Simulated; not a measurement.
# Single-point calculation, with input and output: BeS

System: BeS (F-43m, 2 atoms in the cell).
Method: DFT, r2SCAN, plane waves, PAW, no spin polarisation.

The structure derives from an entry of the Crystallography Open Database. Figures and captions count atoms from 1; the log counts them from 0 in places.

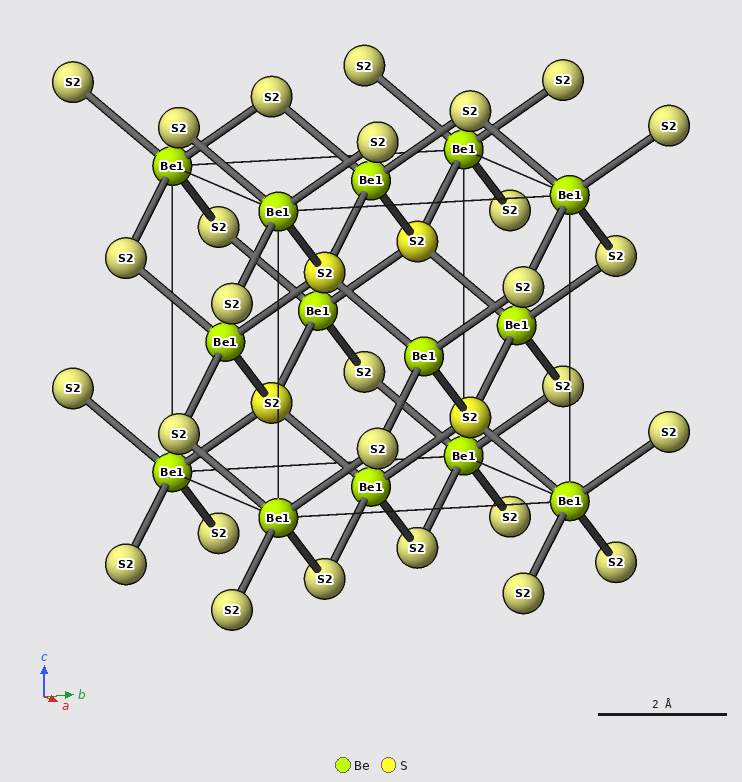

*The input geometry (ball-and-stick view of the cell 4 times as large as that of the calculation, set on its symmetry axes, seen slightly off an axis; neighbours outside the cell are drawn fainter; atoms are numbered from 1 in the order of the input). An atom can appear more than once, as a periodic image.*

Near neighbours in the periodic cell (some may lie outside the picture): Be has 4 S at 2.10 Å; S has 4 Be at 2.10 Å.

### Input
```yaml
crystal:
  lattice:
    - [0.0, 2.4249991143, 2.4249991143]
    - [2.4249991143, 0.0, 2.4249991143]
    - [2.4249991143, 2.4249991143, 0.0]
  atoms:
    - { symbol: Be, position: [0.0, 0.0, 0.0] }
    - { symbol: S, position: [0.75, 0.75, 0.75] }
basis:
  ecutwfc: 500
  ecutrho_ratio: 4
kpoints:
  mp_grid: { grid: [12, 12, 12] }
hamiltonian:
  xc: r2scan
  pseudopotentials: { kind: paw, source: dft }
scf:
  occupations: { method: gaussian, width: 0.05 }
  initial_density: { chi_scale: 0.1 }
output:
  forces: true
  stress: true
accuracy: medium
```

Launched with:
```bash
dft run input.yaml --threads 4 --pin off --max-ram 9216MiB --backend cpu --events-out ev --progress --plain --runs-dir out
```

### The program's output
```
Warning: basis.ecutwfc = 500 eV is below the records' recommended 1250 eV, and the density's cutoff is lower with it unless basis.ecutrho_ratio is high enough to keep the records' density cutoff: compare with a run at a higher cutoff
Warning: basis.ecutrho_ratio = 4 (ecutrho = 2000 eV) is below the records' recommended 10000 eV
Engine: dft, aarch64-unknown-linux-gnu
Pseudopotentials: kind: paw
Pseudopotential: Be, paw, valence charge 4, recommended cutoff 1250 eV (meta_gga), Be.paw
Pseudopotential: S, paw, valence charge 6, recommended cutoff 510 eV (normal), S.paw
Functional definition: r2SCAN
  parameter k0 = 0.174
  parameter k1 = 0.065
  parameter a1 = 4.9479
  exchange = r2scan_x(k0 = k0, k1 = k1, a1 = a1)
  correlation = r2scan_c
Crystal: 2 atoms, lattice volume = 28.521 Å³
Basis set: ecut = 500 eV, 725 PW (Γ), exchange–correlation on 108×108×108 points (64 copies of the dense FFT grid, shifted against one another)
Bands: 9, of which v1, the nominal top of the filled ones, is band 5 counted from 1 (4 counted from 0)
Symmetry: 24 space group operations
Space group: F-43m (ITA 216), of the structure as read, at distance tolerance 3.1e-5 Å
k-points: 72 of 1728 (time reversal used)
Non-local potential: Be, projectors of the file, l = 0: 3, l = 1: 2, l = 2: 1
Non-local potential: S, projectors of the file, l = 0: 2, l = 1: 2, l = 2: 2
PAW form: soft (Blöchl's): semilocal exchange-correlation on the pseudo side does not see the compensation charge
PAW frozen core: S, regenerated for the run's functional (the file was generated under x = pbe(κ = 0.804, μ = 0.2195149727645171), c = pbe(β = 0.06672455060314922))
PAW one-centre angular grid: Be, 302 points (default); XC on 160 Gauss nodes
PAW one-centre angular grid: S, 302 points (default); XC on 160 Gauss nodes
Initial density: superposition of atomic densities (chi_scale 0.1, normalization cell, long waves kept (reshape's long-wave potential 0.00 eV rms))
Initial wavefunctions: pseudopotential atomic-orbital guess
Functional: x = r2scan, c = r2scan; τ floored in thin density (d = 2e-4 eV/Å³)
SCF iter   1: F=—  HF=-1310.549546 eV  |F-HF|=—  |Δ(HF+E_count)|=         —  Δρ=4.75e-2  dr2=5.69e-1  dr2_τ=3.95e-2  ethr=3.10e-3  ⟨swp⟩=6.1  Hψ=5858  notcnv=0
preconditioner: auto → none  [insulator: Δε(μ)=3.516 eV  Ē_g=13.631 eV  σ=0.050 eV  W_gap=1.00  n_scr=8 (ndim 8)  ℏωp=19.7 eV  f_vac=0.001  D(μ)=0.00/eV (n_scr^D=0)  ε∞_Penn≈3.1]
SCF iter   2: F=—  HF=-1310.537831 eV  |F-HF|=—  |Δ(HF+E_count)|=   1.17e-2  Δρ=2.22e-2  dr2=1.09e-1  dr2_τ=7.35e-3  ethr=3.10e-3  ⟨swp⟩=3.0  Hψ=1754  notcnv=0
SCF iter   3: F=—  HF=-1310.556982 eV  |F-HF|=—  |Δ(HF+E_count)|=   1.92e-2  Δρ=2.11e-3  dr2=1.06e-3  dr2_τ=7.91e-5  ethr=1.09e-3  ⟨swp⟩=3.2  Hψ=1248  notcnv=0
SCF iter   4: F=—  HF=-1310.557746 eV  |F-HF|=—  |Δ(HF+E_count)|=   7.64e-4  Δρ=1.06e-3  dr2=3.82e-4  dr2_τ=3.01e-5  ethr=1.06e-5  ⟨swp⟩=2.0  Hψ=1200  notcnv=0
SCF iter   5: F=—  HF=-1310.557606 eV  |F-HF|=—  |Δ(HF+E_count)|=   1.41e-4  Δρ=1.86e-4  dr2=7.90e-6  dr2_τ=6.44e-7  ethr=3.82e-6  ⟨swp⟩=2.3  Hψ=900  notcnv=0
SCF iter   6: F=—  HF=-1310.557601 eV  |F-HF|=—  |Δ(HF+E_count)|=   4.71e-6  Δρ=1.95e-5  dr2=1.17e-7  dr2_τ=4.70e-9  ethr=7.90e-8  ⟨swp⟩=2.1  Hψ=919  notcnv=0
SCF iter   7: F=-1310.557601 eV  HF=-1310.557601 eV  |F-HF|=2.22e-10  |Δ(HF+E_count)|=   3.08e-8  Δρ=2.22e-6  dr2=8.76e-10  dr2_τ=1.44e-10  ethr=1.00e-9  ⟨swp⟩=5.0  Hψ=2110  notcnv=0
SCF 1 converged in 7 iterations: F = -1310.557601 eV  dr2 = 8.76e-10
  greatest PAW one-centre occupation: 0.992 electrons in one spin orbital (limit 2), on the Be atom at site 0 (counted from 0), in its partial waves of l = 0
```

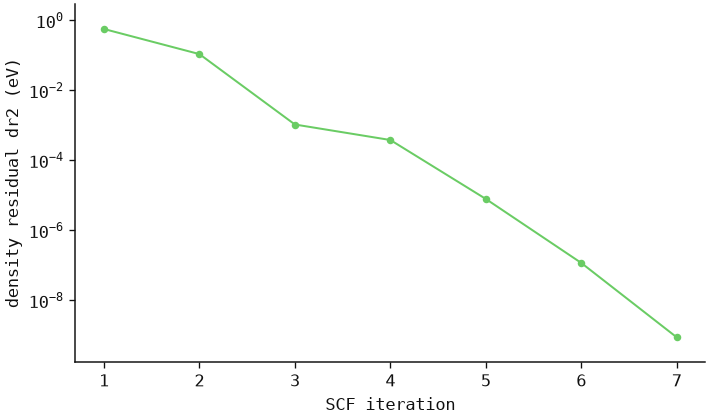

*Convergence of the self-consistent field: density residual dr2 against the SCF iteration.*

The residual falls at every step.

```
SCF converged after 7 iterations
Free energy (F): -1310.557601 eV
Harris-Foulkes:  -1310.557601 eV  (|F-HF|=2.22e-10)
Internal energy: -1310.557601 eV  (E = F + TS)
E sigma→0 (E₀):  -1310.557601 eV
Fermi energy:    7.160563 eV
--- Per-component energies (eV) ---
  E_band       = -192.168022
  E_kinetic    = 179.029295
  E_local      = -428.429305  (includes V_loc(G=0)·N_el)
  E_nonlocal   = 3.313320
  E_hartree    = 89.692884
  E_xc         = -100.646250
  E_vxc        = -129.453227  (∫ρ·V_xc dr)
  E_paw        = -642.339766  (= ΣΔE_a)
  E_vpaw       = -2.632324  (= ΣTr[D̂ρ^β])
  E_aug_tail   = -0.000814  (compensation charges beyond the density's cutoff)
  E_vtau       = 6.619461  (kinetic-family band-sum trace: ∫τ·v_τ [+ j·A + Jᵃ·Aᵃ] dr)
  E_ewald      = -411.066613
  E_core_change = -0.110351  (= ΣΔE_core)
  E_smearing   = -0.000000  (= −TS)
  E_closure    = 0.000000  (closes the sum)
  Σ components = -1310.557601   (vs F -1310.557601, Δ=0.00e0)
--- Forces (eV/Å), atoms counted from 1 ---
  atom   1  Be    -0.00000000     0.00000000     0.00000000
  atom   2  S     -0.00000000     0.00000000    -0.00000000
  max |Σ_I F_I| component: 3.65e-16 eV/Å
--- Stress (GPa, compression-positive) ---
        1.097180      -0.000000      -0.000000
        0.000000       1.097180       0.000000
       -0.000000       0.000000       1.097180
  P = ⅓ Tr σ = 1.0972 GPa (10.972 kbar)
```

### Results in brief

- outcome: converged
- space group (tolerance 0.01 Å): F-43m (216)
- electrons treated: 10
- free energy: −1310.5576 eV
- Fermi energy: 7.161 eV
- pressure: 1.10 GPa
- largest force (length of the vector): under 0.001 eV/Å
- hardware: 4 threads of Arm Neoverse V1, 112 GiB of memory available, shared host
- wall time: 1.6 s (CPU time 5.8 s)
- peak memory: 0.35 GiB

### Remarks

Settings chosen away from the usual ones: accuracy = "medium", scf.initial_density.chi_scale = 0.1, hamiltonian.pseudopotentials = {"kind": "paw", "source": "dft"}. The program warns: the cutoff is below the recommended one.
